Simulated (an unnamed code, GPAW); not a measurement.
## Polarisability and absorbance of two-dimensional TiTeO (model structure)

Aim: how much light one layer of TiTeO (model structure) absorbs, and at which energies. The cell was made here by substitution or stacking, whether or not such a phase is known. The cell is first relaxed with the unnamed code.

Calculated with GPAW 26.7.0; DFT, RPBE, plane-wave PAW (GPAW data sets), scalar-relativistic, RPA, optical limit.

## Step 1: Set-up

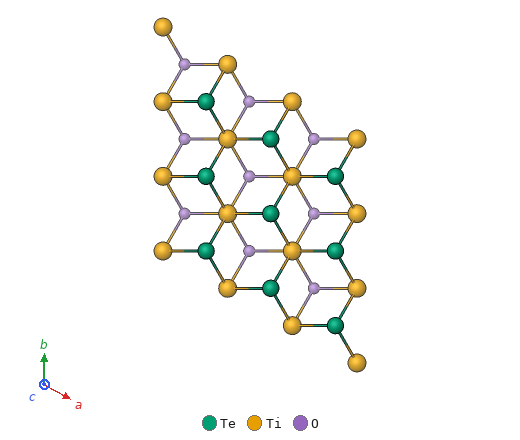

The cell as given, from above (tellurium teal, titanium orange, oxygen purple). 3×3×1 cells are drawn. Some periodic images of atoms are drawn too.

The cell holds 3 atoms: 1 Te, 1 Ti and 1 O. Its edges and angles: a = 3.290 Å, b = 3.290 Å, c = 29.432 Å, α = 90.0°, β = 90.0°, γ = 120.0°. All S replaced by O in a single layer of TiTeS. Vacuum lies along c. The height across the vacuum is the one that the program set for its solve, not the one typed.

## Step 2: Relaxation

Spectra hang on bond lengths, so the cell is first brought to its minimum.

This step: DFT, RPBE, plane-wave PAW, default files, scalar-relativistic, relaxation (unnamed code).

input.yaml

```yaml
crystal:
  lattice:
    - [3.2896478995, -5.8e-09, 0.0]
    - [-1.6448239447, 2.8489186533, 0.0]
    - [0.0, 0.0, 19.08473845]
  atoms:
    - { symbol: Te, position: [0.6666666667, 0.3333333333, 0.573778] }
    - { symbol: Ti, position: [0.0, 0.0, 0.48442442] }
    - { symbol: O, position: [0.3333333333, 0.6666666667, 0.426222] }
  periodic: [true, true, false]
kpoints:
  mp_grid: { grid: [8, 8, 1] }
scf:
  occupations: { method: fermi_dirac, width: 0.05 }
hamiltonian:
  xc: rpbe
output:
  forces: true
  stress: true
  write_density: true
  write_potential: true
  elf: true
  volumetric_format: npy
relax:
  f_tol: 0.02
  max_steps: 50
  cell: {}
```

On the command line:

```sh
$ dft run input.yaml --threads 1 --pin off --max-ram 4096MiB --backend cpu --events-out ev --progress --plain --runs-dir out
```

Numbers of over 12 decimals in the logs are rounded to 6 here.

Output:

```text
Warning: crystal.periodic: the lattice vector that does not repeat stood 0.000° off the slab's normal, 19.085 Å along it as the deck builds it. The run solves the slab on a vector along the normal, 29.432 Å long, with every atom where it was (on the deck's vector they left 16.27 Å outside them, and the widest stretch free of ions among them is 1.71 Å). A fractional position that the run reports is one of the run's ce [...]
crystal.periodic: the lattice vector that does not repeat stood 0.000° off the slab's normal, 19.085 Å along it as the deck builds it. The run solves the slab on a vector along the normal, 29.432 Å long, with every atom where it was (on the deck's vector they left 16.27 Å outside them, and the widest stretch free of ions among them is 1.71 Å). A fractional position that the run reports is one of the run's cell, which [...]
Engine: dft, aarch64-unknown-linux-gnu
Pseudopotentials: kind: paw
Pseudopotential: Te, paw, valence charge 16, recommended cutoff 420 eV (normal), Te.paw
Pseudopotential: Ti, paw, valence charge 12, recommended cutoff 420 eV (normal), Ti.paw
Pseudopotential: O, paw, valence charge 6, recommended cutoff 420 eV (normal), O.paw
Functional definition: RPBE
  parameter kappa = 0.804
  parameter beta = 0.066725
  exchange = rpbe_x(kappa = kappa, mu = beta*pi^2/3)
  correlation = pbe_c(beta = beta)
Crystal: 3 atoms, lattice volume = 275.836 Å³
Basis set: ecut = 420 eV, 5487 PW (Γ), exchange–correlation on 48×48×400 points (8 copies of the dense FFT grid, shifted against one another)
Bands: 21, of which v1, the nominal top of the filled ones, is band 17 counted from 1 (16 counted from 0)
Symmetry: 6 space group operations
Space group: P3m1 (ITA 156), of the structure as read, at distance tolerance 6.5e-5 Å
k-points: 10 of 64 (time reversal used)
Non-local potential: Te, projectors of the file, l = 0: 2, l = 1: 2, l = 2: 2, l = 3: 2
Non-local potential: Ti, projectors of the file, l = 0: 3, l = 1: 2, l = 2: 3, l = 3: 1
Non-local potential: O, projectors of the file, l = 0: 2, l = 1: 2, l = 2: 1
PAW form: soft (Blöchl's): semilocal exchange-correlation on the pseudo side does not see the compensation charge
PAW frozen core: Te, regenerated for the run's functional, and the local potential with it (the file was generated under x = pbe(κ = 0.804, μ = 0.219515), c = pbe(β = 0.066725))
PAW frozen core: Ti, regenerated for the run's functional, and the local potential with it (the file was generated under x = pbe(κ = 0.804, μ = 0.219515), c = pbe(β = 0.066725))
PAW frozen core: O, regenerated for the run's functional, and the local potential with it (the file was generated under x = pbe(κ = 0.804, μ = 0.219515), c = pbe(β = 0.066725))
PAW one-centre angular grid: Te, 590 points (default); XC on 64 Gauss nodes
PAW one-centre angular grid: Ti, 590 points (default); XC on 64 Gauss nodes
PAW one-centre angular grid: O, 110 points (default); XC on 64 Gauss nodes
Initial density: superposition of atomic densities (neutral atoms: chi_scale 0, normalization atom), corrected by the library's trained network
Initial wavefunctions: pseudopotential atomic-orbital guess
Functional: x = rpbe, c = pbe(β = 0.066725)
SCF iter   1: F=—  HF=-10063.289497 eV  |F-HF|=—  |Δ(HF+E_count)|=         —  Δρ=3.68e-3  dr2=2.38e-1  ethr=1.77e-3  ⟨swp⟩=13.7  Hψ=1680  notcnv=0
preconditioner: auto → LDOS  [insulator: Δε(μ)=0.300 eV  Ē_g=7.675 eV  σ=0.050 eV  W_gap=0.68  n_scr=18 (ndim 8)  ℏωp=8.9 eV  f_vac=0.783  D(μ)=0.99/eV (n_scr^D=6)  ε∞_Penn≈2.4  β→1.0]
SCF iter   2: F=—  HF=-10063.340862 eV  |F-HF|=—  |Δ(HF+E_count)|=   5.14e-2  Δρ=5.96e-3  dr2=8.00e-1  ethr=7.00e-4  ⟨swp⟩=4.3  Hψ=505  notcnv=0  recentre
SCF iter   3: F=—  HF=-10063.275028 eV  |F-HF|=—  |Δ(HF+E_count)|=   6.58e-2  Δρ=1.37e-3  dr2=3.33e-2  ethr=7.00e-4  ⟨swp⟩=4.0  Hψ=417  notcnv=0
SCF iter   4: F=—  HF=-10063.273397 eV  |F-HF|=—  |Δ(HF+E_count)|=   1.63e-3  Δρ=3.12e-4  dr2=2.81e-4  ethr=9.79e-5  ⟨swp⟩=2.3  Hψ=380  notcnv=0
SCF iter   5: F=—  HF=-10063.273550 eV  |F-HF|=—  |Δ(HF+E_count)|=   1.53e-4  Δρ=1.23e-4  dr2=2.67e-5  ethr=8.26e-7  ⟨swp⟩=3.9  Hψ=497  notcnv=0
SCF iter   6: F=—  HF=-10063.273528 eV  |F-HF|=—  |Δ(HF+E_count)|=   2.24e-5  Δρ=4.64e-5  dr2=4.39e-6  ethr=7.85e-8  ⟨swp⟩=3.1  Hψ=466  notcnv=0
SCF iter   7: F=—  HF=-10063.273527 eV  |F-HF|=—  |Δ(HF+E_count)|=   1.07e-6  Δρ=1.09e-5  dr2=2.65e-7  ethr=1.29e-8  ⟨swp⟩=3.0  Hψ=440  notcnv=0
SCF iter   8: F=-10063.273527 eV  HF=-10063.273527 eV  |F-HF|=2.89e-8  |Δ(HF+E_count)|=   2.27e-7  Δρ=3.75e-6  dr2=2.94e-8  ethr=2.94e-10  ⟨swp⟩=15.6  Hψ=2020  notcnv=0
SCF 1 converged in 8 iterations: F = -10063.273527 eV  dr2 = 2.94e-8
  greatest PAW one-centre occupation: 0.999 electrons in one spin orbital (limit 2), on the Ti atom at site 1 (counted from 0), in its partial waves of l = 0
relax step   1: F+E_penalty+E_count = -10063.27352681 eV  Δ(F+E_penalty+E_count) = +0.000e0 eV  max|allowed force component| = 7.347e0 eV/Å  Δτ_max = 0.0000 Å  P = +5.509 N/m  Ω = 275.836 Å³  fix = [c, alpha, beta]  reactions: c +0.000 N/m  (8 SCF iters, dr2 threshold 1.00e-7 eV, accepted)
Crystal: 3 atoms, lattice volume = 279.016 Å³
Basis set: ecut = 420 eV, 5547 PW (Γ), exchange–correlation on 48×48×400 points (8 copies of the dense FFT grid, shifted against one another)
Initial density: handed on by an earlier stage of this run
Initial wavefunctions: those handed on with the density
iter 1 solved again at ethr=1.42e-3 eV; its pass at ethr=3.10e-3 eV (dr2=4.82e-1 eV) is discarded
SCF iter   1: F=—  HF=-10064.599676 eV  |F-HF|=—  |Δ(HF+E_count)|=         —  Δρ=1.10e-2  dr2=4.75e-1  ethr=1.42e-3  ⟨swp⟩=2.0  Hψ=1817  notcnv=0
preconditioner: auto → LDOS  [insulator: Δε(μ)=0.194 eV  Ē_g=6.340 eV  σ=0.050 eV  W_gap=0.72  n_scr=16 (ndim 8)  ℏωp=8.3 eV  f_vac=0.774  D(μ)=1.57/eV (n_scr^D=8)  ε∞_Penn≈2.7  β→1.0]
SCF iter   2: F=—  HF=-10064.594477 eV  |F-HF|=—  |Δ(HF+E_count)|=   5.20e-3  Δρ=1.10e-2  dr2=5.26e-1  ethr=1.40e-3  ⟨swp⟩=4.7  Hψ=537  notcnv=0
SCF iter   3: F=—  HF=-10064.533206 eV  |F-HF|=—  |Δ(HF+E_count)|=   6.13e-2  Δρ=1.35e-3  dr2=8.66e-3  ethr=1.40e-3  ⟨swp⟩=3.0  Hψ=373  notcnv=0
SCF iter   4: F=—  HF=-10064.535380 eV  |F-HF|=—  |Δ(HF+E_count)|=   2.17e-3  Δρ=5.32e-4  dr2=5.92e-4  ethr=2.55e-5  ⟨swp⟩=3.1  Hψ=462  notcnv=0
SCF iter   5: F=—  HF=-10064.535366 eV  |F-HF|=—  |Δ(HF+E_count)|=   1.39e-5  Δρ=1.24e-4  dr2=3.62e-5  ethr=1.74e-6  ⟨swp⟩=3.0  Hψ=422  notcnv=0
SCF iter   6: F=—  HF=-10064.535342 eV  |F-HF|=—  |Δ(HF+E_count)|=   2.37e-5  Δρ=5.58e-5  dr2=1.62e-5  ethr=1.07e-7  ⟨swp⟩=3.7  Hψ=479  notcnv=0
[...]
SCF iter   7: F=—  HF=-10064.662754 eV  |F-HF|=—  |Δ(HF+E_count)|=   2.43e-5  Δρ=2.53e-5  dr2=2.12e-6  ethr=5.25e-8  ⟨swp⟩=2.9  Hψ=417  notcnv=0
SCF iter   8: F=—  HF=-10064.662757 eV  |F-HF|=—  |Δ(HF+E_count)|=   2.94e-6  Δρ=1.01e-5  dr2=4.11e-7  ethr=6.25e-9  ⟨swp⟩=3.2  Hψ=457  notcnv=0
SCF iter   9: F=-10064.662757 eV  HF=-10064.662757 eV  |F-HF|=2.17e-7  |Δ(HF+E_count)|=   4.05e-7  Δρ=3.61e-6  dr2=3.16e-8  ethr=8.82e-10  ⟨swp⟩=15.0  Hψ=1955  notcnv=0
SCF 3 converged in 9 iterations: F = -10064.662757 eV  dr2 = 3.16e-8
relax step   3: F+E_penalty+E_count = -10064.66275723 eV  Δ(F+E_penalty+E_count) = -1.274e-1 eV  max|allowed force component| = 3.568e-1 eV/Å  Δτ_max = 0.1498 Å  P = +0.485 N/m  Ω = 288.150 Å³  energy of the carried Pulay correction = -3.321e-3 eV  fix = [c, alpha, beta]  reactions: c +0.000 N/m  (9 SCF iters, dr2 threshold 3.00e-7 eV, accepted)
[...]
relax step   4: F+E_penalty+E_count = -10064.67450013 eV  Δ(F+E_penalty+E_count) = -1.174e-2 eV  max|allowed force component| = 8.507e-2 eV/Å  Δτ_max = 0.0323 Å  P = +0.189 N/m  Ω = 286.854 Å³  energy of the carried Pulay correction = -2.978e-3 eV  fix = [c, alpha, beta]  reactions: c +0.000 N/m  (7 SCF iters, dr2 threshold 3.00e-7 eV, accepted)
[...]
relax step   5: F+E_penalty+E_count = -10064.67460938 eV  Δ(F+E_penalty+E_count) = -1.093e-4 eV  max|allowed force component| = 8.066e-2 eV/Å  Δτ_max = 0.0099 Å  P = -0.036 N/m  Ω = 287.208 Å³  energy of the carried Pulay correction = -3.072e-3 eV  fix = [c, alpha, beta]  reactions: c -0.000 N/m  (5 SCF iters, dr2 threshold 3.00e-7 eV, accepted)
[...]
relax step   6: F+E_penalty+E_count = -10064.67490458 eV  Δ(F+E_penalty+E_count) = -2.952e-4 eV  max|allowed force component| = 4.224e-3 eV/Å  Δτ_max = 0.0041 Å  P = +0.020 N/m  Ω = 287.061 Å³  energy of the carried Pulay correction = -3.033e-3 eV  fix = [c, alpha, beta]  reactions: c +0.000 N/m  (5 SCF iters, dr2 threshold 3.00e-7 eV, accepted)
[...]
relax step   7: F+E_penalty+E_count = -10064.67862687 eV  Δ(F+E_penalty+E_count) = -3.722e-3 eV  max|allowed force component| = 4.029e-3 eV/Å  Δτ_max = 0.0000 Å  P = +0.086 N/m  Ω = 287.061 Å³  fix = [c, alpha, beta]  reactions: c +0.000 N/m  stress off target by 8.56e-2 N/m on what of the cell is left free  SCF on the basis re-selected at this cell (its energy is not comparable with the rows above)  (8 SCF iters)
[...]
relax step   8: F+E_penalty+E_count = -10064.67857536 eV  Δ(F+E_penalty+E_count) = +5.151e-5 eV  max|allowed force component| = 8.217e-4 eV/Å  Δτ_max = 0.0008 Å  P = +0.002 N/m  Ω = 287.396 Å³  energy of the carried Pulay correction = -8.412e-5 eV  fix = [c, alpha, beta]  reactions: c +0.000 N/m  (5 SCF iters, dr2 threshold 1.12e-8 eV, accepted)
iter 1 solved again at ethr=3.05e-6 eV; its pass at ethr=3.10e-3 eV (dr2=1.04e-3 eV) is discarded
SCF iter   1: F=—  HF=-10064.678302 eV  |F-HF|=—  |Δ(HF+E_count)|=         —  Δρ=2.39e-5  dr2=4.87e-8  ethr=3.05e-6  ⟨swp⟩=5.3  Hψ=2222  notcnv=0
eigensolver tolerance schedule: the retry pair's looser diagonalisation over-reported the residual by 21247.07 of it (diagonalisation noise at an unbounded share of the residual, at the tolerance the schedule requests for it); recorded, not acted on — ethr = c·dr2/N_el stays at c = 1.0e-1
preconditioner: auto → LDOS  [insulator: Δε(μ)=0.180 eV  Ē_g=6.336 eV  σ=0.050 eV  W_gap=0.67  n_scr=16 (ndim 8)  ℏωp=8.2 eV  f_vac=0.781  D(μ)=1.48/eV (n_scr^D=8)  ε∞_Penn≈2.7  β→1.0]
SCF iter   2: F=—  HF=-10064.678656 eV  |F-HF|=—  |Δ(HF+E_count)|=   3.54e-4  Δρ=2.12e-6  dr2=2.36e-8  ethr=1.43e-10  ⟨swp⟩=5.7  Hψ=795  notcnv=0
SCF iter   3: F=—  HF=-10064.678653 eV  |F-HF|=—  |Δ(HF+E_count)|=   3.18e-6  Δρ=1.26e-6  dr2=4.11e-9  ethr=6.93e-11  ⟨swp⟩=2.9  Hψ=403  notcnv=0
SCF iter   4: F=—  HF=-10064.678655 eV  |F-HF|=—  |Δ(HF+E_count)|=   2.73e-6  Δρ=3.71e-7  dr2=5.94e-10  ethr=1.21e-11  ⟨swp⟩=3.3  Hψ=459  notcnv=0
SCF iter   5: F=—  HF=-10064.678656 eV  |F-HF|=—  |Δ(HF+E_count)|=   3.52e-7  Δρ=1.60e-7  dr2=2.30e-10  ethr=1.75e-12  ⟨swp⟩=3.9  Hψ=500  notcnv=0
SCF iter   6: F=—  HF=-10064.678656 eV  |F-HF|=—  |Δ(HF+E_count)|=   1.11e-7  Δρ=4.71e-8  dr2=2.15e-11  ethr=1.00e-12  ⟨swp⟩=2.3  Hψ=249  notcnv=0
SCF iter   7: F=-10064.678656 eV  HF=-10064.678656 eV  |F-HF|=3.11e-10  |Δ(HF+E_count)|=   6.07e-9  Δρ=1.89e-8  dr2=1.08e-12  ethr=1.00e-12  ⟨swp⟩=12.7  Hψ=1378  notcnv=0
SCF 9 converged in 7 iterations: F = -10064.678656 eV  dr2 = 1.08e-12
relax step   9: F+E_penalty+E_count = -10064.67865570 eV  Δ(F+E_penalty+E_count) = -8.034e-5 eV  max|allowed force component| = 8.141e-4 eV/Å  Δτ_max = 0.0000 Å  P = +0.003 N/m  Ω = 287.396 Å³  fix = [c, alpha, beta]  reactions: c +0.000 N/m  stress off target by 2.52e-3 N/m on what of the cell is left free  SCF on the basis re-selected at this cell (its energy is not comparable with the rows above)  (7 SCF iters)
basis re-selected at this cell: Δ(F+E_penalty+E_count) = -8.034e-5 eV, ΔP = +0.001 N/m vs the last step (what re-selecting the basis moved, of the pressure what is left beyond the Pulay correction that the steps carried, after the strain that the cell walked since its last selection, with what the two solves' SCF thresholds leave and, on support functions, any second-order correction that the steps lacked; it is no m [...]
SCF converged after 7 iterations
Free energy (F): -10064.678656 eV
Harris-Foulkes:  -10064.678656 eV  (|F-HF|=3.11e-10)
Internal energy: -10064.665263 eV  (E = F + TS)
E sigma→0 (E₀):  -10064.671959 eV
Entropy (-TS):   -0.013393 eV (-4.464 meV/atom)
Fermi energy:    -3.720782 eV
--- Per-component energies (eV) ---
  E_band       = -933.845856
  E_kinetic    = 626.700647
  E_local      = -65751.804053  (includes V_loc(G=0)·N_el)
  E_nonlocal   = -258.044333
  E_hartree    = 32676.675992
  E_xc         = -296.845290
  E_vxc        = -320.917715  (∫ρ·V_xc dr)
  E_paw        = -5881.323638  (= ΣΔE_a)
  E_vpaw       = -583.134712  (= ΣTr[D̂ρ^β])
  E_aug_tail   = 0.002324  (compensation charges beyond the density's cutoff)
  E_ewald      = 28820.085244
  E_core_change = -0.112155  (= ΣΔE_core)
  E_smearing   = -0.013393  (= −TS)
  E_closure    = 0.000000  (closes the sum)
  Σ components = -10064.678656   (vs F -10064.678656, Δ=0.00e0)
--- Forces (eV/Å), atoms counted from 1 ---
  atom   1  Te    -0.00000000    -0.00000000    -0.00066060
  atom   2  Ti     0.00000000     0.00000000    -0.00015364
  atom   3  O     -0.00000000     0.00000000     0.00081400
  max |Σ_I F_I| component: 2.34e-7 eV/Å
--- 2D stress c σ (N/m, compression-positive) ---
        0.002520      -0.000000      -0.000000
       -0.000000       0.002520       0.000000
       -0.000000       0.000000       0.000000
  P = ½ c Tr σ = 0.0025 N/m
--- Band table (eV; the first three rows and the last of 10) ---
  k-point 0: bands = [... 13 lower, -9.4213, -7.3111, -3.5831, -3.5831, -2.7654, -2.2647, -2.2647, -1.4354]
  k-point 1: bands = [... 13 lower, -9.2046, -7.0787, -4.2447, -3.8484, -3.1886, -2.2054, -2.2008, -1.2537]
  k-point 2: bands = [... 13 lower, -8.9223, -6.7154, -6.2808, -4.3150, -3.3893, -2.4927, -2.2979, -1.6053]
  k-point 9: bands = [... 13 lower, -8.9893, -8.1553, -6.9994, -6.4671, -3.6042, -3.0782, -2.6881, -1.9518]
  the weakly bound empty levels are not read free of the cell's end (no_gap_told)
--- Relaxed structure (7 steps of the walk, 7 accepted, 2 SCFs on fresh bases) ---
  F+E_penalty+E_count = -10064.67865570 eV   max|allowed force component| = 8.141e-4 eV/Å   (the final SCF, on the basis selected at the relaxed cell)
  cell:  # Å, volume = 287.3956 Å³
    - [3.357870, -5.9362248359510486e-9, 0]
    - [-1.678935, 2.908000, 0]
    - [0, 0, 29.432135]
  atoms:
    - { symbol: Te, position: [0.666667, 0.333333, 0.374332] }
    - { symbol: Ti, position: [0, 2.9493409954357766e-18, 0.305209] }
    - { symbol: O, position: [0.333333, 0.666667, 0.283008] }
```

It took 59 s on 1 thread of Arm Neoverse V1, shared host; peak memory 0.46 GiB.

With the open boundary the program solves in a cell lengthened to 29.4 Å along the normal; volumes below are of that cell.

Step by step:

```csv
step,energy less that of the first step (eV),largest force component (eV/Å),volume (Å³)
1,0.0000,7.3475,275.84
2,-1.2618,1.6243,279.02
3,-1.3892,0.3568,288.15
4,-1.4010,0.0851,286.85
5,-1.4011,0.0807,287.21
6,-1.4014,0.0042,287.06
7*,-1.4051,0.0040,287.06
8,-1.4050,0.0008,287.40
9*,-1.4051,0.0008,287.40
```

Relaxation steps marked * repeat the geometry before them on a plane-wave basis chosen anew for their cell, so energy and pressure can jump there.

Forces are held to the 6 operations that the run works with; a distortion that breaks them can't arise in this run.

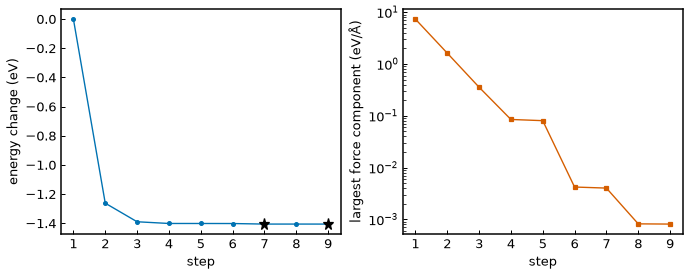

Energy and largest force along the relaxation. Stars mark steps on a basis chosen anew.

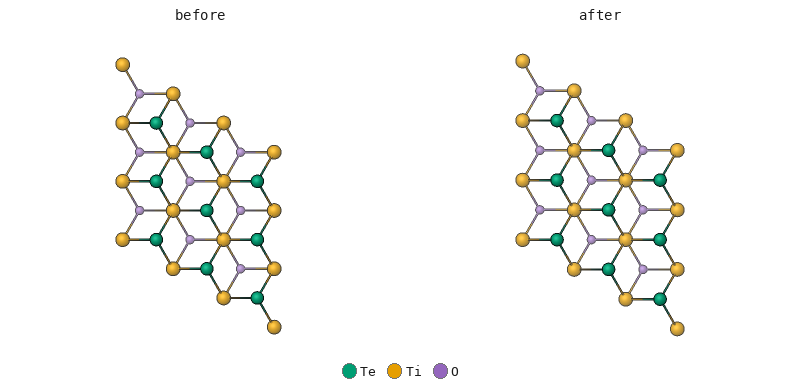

The structure before and after the relaxation, drawn at the same scale.

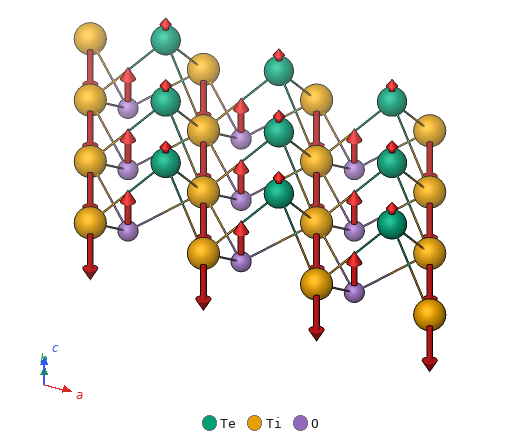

Displacements in the relaxation, exaggerated, measured against the changing cell; the longest in the cell stands for 0.26 Å. 3×3×1 cells are drawn. Some periodic images of atoms are drawn too.

```csv
cell as run,before,after,change
a (Å),3.290,3.358,+2.1 %
b (Å),3.290,3.358,+2.1 %
```

The atoms that moved most (Å, along periodic axes as changes of fractional coordinates times the final cell, across vacuum about the mean position):

```csv
atom,dx,dy,dz,length
Ti2,0.000,0.000,-0.262,0.262
O3,0.000,0.000,0.195,0.195
Te1,0.000,0.000,0.067,0.067
```

Final coordinates:

```
Te Ti O
1.0
     3.35787    0.00000    0.00000
    -1.67893    2.90800    0.00000
     0.00000    0.00000   29.43214
Te Ti O
1 1 1
Direct
  0.66667 0.33333 0.37433
  0.00000 0.00000 0.30521
  0.33333 0.66667 0.28301
```

The relaxation ends with a largest force component of 8.1e-4 eV/Å.

(Continued in part 2 of 2.)

[Machine, clock and banner lines and Python warnings are left out of the logs.]

[Logs are printed without paths, hosts, clocks, repeated set-up lines and the standing remarks that a program may print on its own settings, such as how far it seeks lower states.]

[Hosts, paths, dates, database ids (printed as entryN), source tags and the programs' standing remarks are cut or masked in the printed files.]
